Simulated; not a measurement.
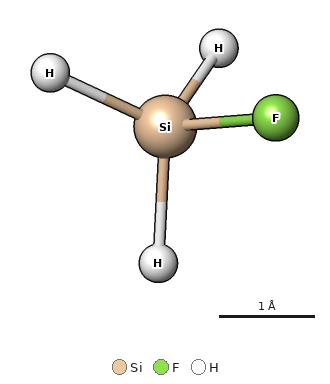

**Figure 1.** The input geometry (ball-and-stick view, seen at a tilt). Bond lengths as drawn: F–Si 1.69 Å and H–Si 1.47 Å.

## Geometry relaxation of SiH₃F

SiH₃F, computed with RKS PBE0-D4/def2-TZVP.

Figures and captions count atoms from 1; the log counts them from 0 in places.

**The input**
```yaml
crystal:
  periodic: [false, false, false]
  atoms:
    - {symbol: Si, position_ang: [0.485332, 0.058855, 1.755101]}
    - {symbol: F, position_ang: [-0.047357, -0.373753, 0.208889]}
    - {symbol: H, position_ang: [0.280696, -1.166356, 2.542811]}
    - {symbol: H, position_ang: [-0.389127, 1.184563, 2.126115]}
    - {symbol: H, position_ang: [1.894900, 0.433190, 1.549705]}
basis:
  gaussian: {orbitals: def2-TZVP}
hamiltonian: {xc: pbe0, dispersion: d4}
relax: {f_tol: 0.005, max_steps: 200}
```

Hardware: 4 threads of Arm Neoverse V2, 23 GiB of memory available, shared host.

Run as:
```bash
dft run in.yaml --threads 4 --pin off --events-out ev --progress --plain --max-ram 9574MiB
```

**Log**
```
Functional definition: PBE0
  name "PBE0"
  cite "Adamo & Barone, J. Chem. Phys. 110, 6158 (1999) doi:10.1063/1.478522"
  cite "Perdew, Burke & Ernzerhof, Phys. Rev. Lett. 77, 3865 (1996) doi:10.1103/PhysRevLett.77.3865"
  parent pbe
  parameter a = 0.25
  parameter kappa = 0.804
  parameter beta = 0.06672455060314922
  exchange = (1 - a)*pbe_x(kappa = kappa, mu = beta*pi^2/3) + a*exact_x
  correlation = pbe_c(beta = beta)
556 factors; their error is unknown
mean field evaluation 1: about -10638.5583 eV, gradient 3.1e1 eV
mean field evaluation 2: about -10636.1697 eV, gradient 5.2e1 eV
mean field evaluation 4: about -10639.9411 eV, gradient 4.9e-1 eV
mean field evaluation 8: about -10639.9861 eV, gradient 4.0e-3 eV
mean field -10639.98611210 eV, -391.0122775779 hartree, gradient 4.6e-5 eV, S^2 0.000000; 0 other end points of the search recorded, 0 dependent functions left out
the calculation of the forces begins
reference -10639.98613667 eV, -391.0122784808 hartree; 13, 13 occupied and 73, 73 virtual orbitals, 556 factors
relax step   1: F+E_penalty+E_count = -10640.02428264 eV  Δ(F+E_penalty+E_count) = +0.000e0 eV  max|allowed force component| = 2.835e0 eV/Å  Δτ_max = 0.0000 Å  (20 SCF iters, accepted)
these checks for a lower state are left out or cut short: starts, cluster_reference, orbital_swaps, neighbouring_geometries, increment
556 factors; their error is unknown
mean field evaluation 16: about -10640.0985 eV, gradient 2.6e-5 eV
mean field -10640.09846635 eV, -391.0164065204 hartree, gradient 9.6e-6 eV, S^2 0.000000; 0 other end points of the search recorded, 0 dependent functions left out
the calculation of the forces begins
reference -10640.09849085 eV, -391.0164074208 hartree; 13, 13 occupied and 73, 73 virtual orbitals, 556 factors
relax step   2: F+E_penalty+E_count = -10640.13677922 eV  Δ(F+E_penalty+E_count) = -1.125e-1 eV  max|allowed force component| = 1.535e0 eV/Å  Δτ_max = 0.0654 Å  (24 SCF iters, accepted)
these checks for a lower state are left out or cut short: starts, cluster_reference, orbital_swaps, neighbouring_geometries, increment
556 factors; their error is unknown
mean field -10640.14042663 eV, -391.0179485326 hartree, gradient 1.1e-5 eV, S^2 0.000000; 0 other end points of the search recorded, 0 dependent functions left out
the calculation of the forces begins
reference -10640.14045098 eV, -391.0179494272 hartree; 13, 13 occupied and 73, 73 virtual orbitals, 556 factors
relax step   3: F+E_penalty+E_count = -10640.17888790 eV  Δ(F+E_penalty+E_count) = -4.211e-2 eV  max|allowed force component| = 6.592e-1 eV/Å  Δτ_max = 0.0621 Å  (25 SCF iters, accepted)
these checks for a lower state are left out or cut short: starts, cluster_reference, orbital_swaps, neighbouring_geometries, increment
556 factors; their error is unknown
mean field evaluation 32: about -10640.1496 eV, gradient 1.8e-5 eV
mean field -10640.14964034 eV, -391.0182871301 hartree, gradient 1.8e-5 eV, S^2 0.000000; 0 other end points of the search recorded, 0 dependent functions left out
the calculation of the forces begins
reference -10640.14966475 eV, -391.0182880269 hartree; 13, 13 occupied and 73, 73 virtual orbitals, 556 factors
relax step   4: F+E_penalty+E_count = -10640.18808260 eV  Δ(F+E_penalty+E_count) = -9.195e-3 eV  max|allowed force component| = 4.745e-2 eV/Å  Δτ_max = 0.0262 Å  (24 SCF iters, accepted)
these checks for a lower state are left out or cut short: starts, cluster_reference, orbital_swaps, neighbouring_geometries, increment
556 factors; their error is unknown
mean field -10640.14967684 eV, -391.0182884715 hartree, gradient 2.5e-5 eV, S^2 0.000000; 0 other end points of the search recorded, 0 dependent functions left out
the calculation of the forces begins
reference -10640.14970125 eV, -391.0182893683 hartree; 13, 13 occupied and 73, 73 virtual orbitals, 556 factors
relax step   5: F+E_penalty+E_count = -10640.18812335 eV  Δ(F+E_penalty+E_count) = -4.076e-5 eV  max|allowed force component| = 4.744e-4 eV/Å  Δτ_max = 0.0016 Å  (19 SCF iters, accepted)
```

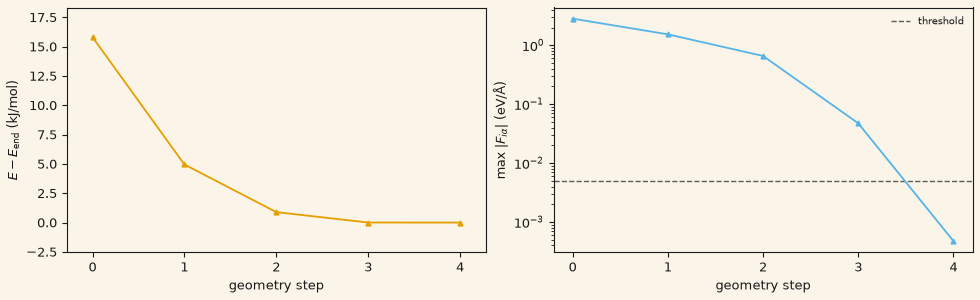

**Figure 2.** Progress of the relaxation, step by step (the first geometry is step 0 here and step 1 in the log).

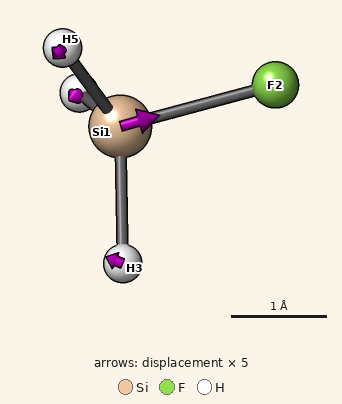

**Figure 3.** The starting structure with the displacements as pink arrows, magnified 5 times (ball-and-stick view, seen at a tilt). The two geometries are laid on each other by the best rigid fit. The energy falls by 15.8 kJ/mol in 4 geometry steps. Largest force component: 2.8 eV/Å at the start, 0.00047 eV/Å at the end. The atom that moves furthest after the best rigid fit is Si1 (0.089 Å). Largest moves by element: Si 0.089 Å, H 0.041 Å, F 0.005 Å. Among the contacts that change: Si1–F2 1.692 → 1.600 Å, Si1–H3 1.471 → 1.482 Å. Among the angles that change: F2–Si1–H3 103.5° → 108.3°, F2–Si1–H4 103.8° → 108.3°, H3–Si1–H4 114.8° → 110.6°. (Atoms are counted from 1 in the order of the input.)

```
556 factors; their error is unknown
mean field -10640.14967684 eV, -391.0182884715 hartree, gradient 2.5e-5 eV, S^2 0.000000; 1 other end points of the search recorded, 0 dependent functions left out
the calculation of the forces begins
reference -10640.14970125 eV, -391.0182893683 hartree; 13, 13 occupied and 73, 73 virtual orbitals, 556 factors
Total energy: -10640.18814775 eV, -391.0197022514 hartree
Atom 0 at     0.457581     0.037547     1.673450 Å, force     0.000213     0.000416     0.000425 eV/Å
Atom 1 at    -0.045543    -0.369399     0.210294 Å, force    -0.000185    -0.000233    -0.000474 eV/Å
Atom 2 at     0.296540    -1.135312     2.564604 Å, force     0.000094     0.000343    -0.000166 eV/Å
Atom 3 at    -0.367286     1.172067     2.151081 Å, force     0.000069    -0.000292     0.000075 eV/Å
Atom 4 at     1.883152     0.431597     1.583191 Å, force    -0.000191    -0.000234     0.000141 eV/Å
Dipole moment:     0.083097     0.067189     0.241677 e Å
```

**Trajectory as extended XYZ (Å, eV, eV/Å), 5 frames, from step=1 to step=5**
```
5
Properties=species:S:1:pos:R:3:forces:R:3 step=1 energy=-10640.02428
Si    0.4853    0.0589    1.7551   -0.9640  -0.7432  -2.8354
F    -0.0474   -0.3738    0.2089    0.6621   0.5444   1.9108
H     0.2807   -1.1664    2.5428    0.0942   0.0205   0.3431
H    -0.3891    1.1846    2.1261    0.0619   0.1028   0.3013
H     1.8949    0.4332    1.5497    0.1459   0.0755   0.2802
5
Properties=species:S:1:pos:R:3:forces:R:3 step=2 energy=-10640.13678
Si    0.4650    0.0438    1.6948   -0.5283  -0.4278  -1.5346
F    -0.0569   -0.3795    0.1783    0.5157   0.4221   1.4942
H     0.2964   -1.1390    2.5689    0.0080   0.0137   0.0144
H    -0.3693    1.1772    2.1553    0.0140  -0.0082   0.0099
H     1.8892    0.4340    1.5853   -0.0095   0.0002   0.0161
5
Properties=species:S:1:pos:R:3:forces:R:3 step=3 energy=-10640.17889
Si    0.4601    0.0397    1.6808    0.1384   0.1113   0.4031
F    -0.0372   -0.3626    0.2347   -0.2266  -0.1829  -0.6592
H     0.2920   -1.1420    2.5553    0.0250   0.0051   0.0924
H    -0.3738    1.1721    2.1407    0.0157   0.0385   0.0859
H     1.8833    0.4294    1.5711    0.0475   0.0280   0.0778
5
Properties=species:S:1:pos:R:3:forces:R:3 step=4 energy=-10640.18808
Si    0.4581    0.0379    1.6749   -0.0160  -0.0117  -0.0475
F    -0.0454   -0.3693    0.2107    0.0095   0.0073   0.0279
H     0.2962   -1.1361    2.5642    0.0025   0.0025   0.0060
H    -0.3678    1.1724    2.1504    0.0019   0.0011   0.0068
H     1.8834    0.4317    1.5824    0.0022   0.0008   0.0067
5
Properties=species:S:1:pos:R:3:forces:R:3 step=5 energy=-10640.18812
Si    0.4576    0.0375    1.6735    0.0002   0.0004   0.0004
F    -0.0455   -0.3694    0.2103   -0.0002  -0.0002  -0.0005
H     0.2965   -1.1353    2.5646    0.0001   0.0003  -0.0002
H    -0.3673    1.1721    2.1511    0.0001  -0.0003   0.0001
H     1.8832    0.4316    1.5832   -0.0002  -0.0002   0.0001
```

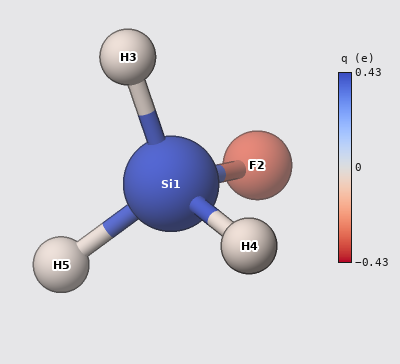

**Figure 4.** Mulliken charges, as the colour of each atom (ball-and-stick view, seen at a tilt; atoms are numbered from 1 in the order of the input; Mulliken charges depend strongly on the basis). By element: Si +0.41, F −0.32 and H −0.03 e.

**Results in brief**

- outcome: converged
- total energy: −10640.1881 eV
- mean-field energy: −10640.1497 eV
- dispersion energy: −0.0384 eV
- SCF solution under orbital rotations: stable
- largest force (length of the vector) at the end: 0.001 eV/Å
- dipole moment: 1.27 D
- wall time: 2.1 s (CPU time 7.1 s)
- peak memory: 0.5 GiB
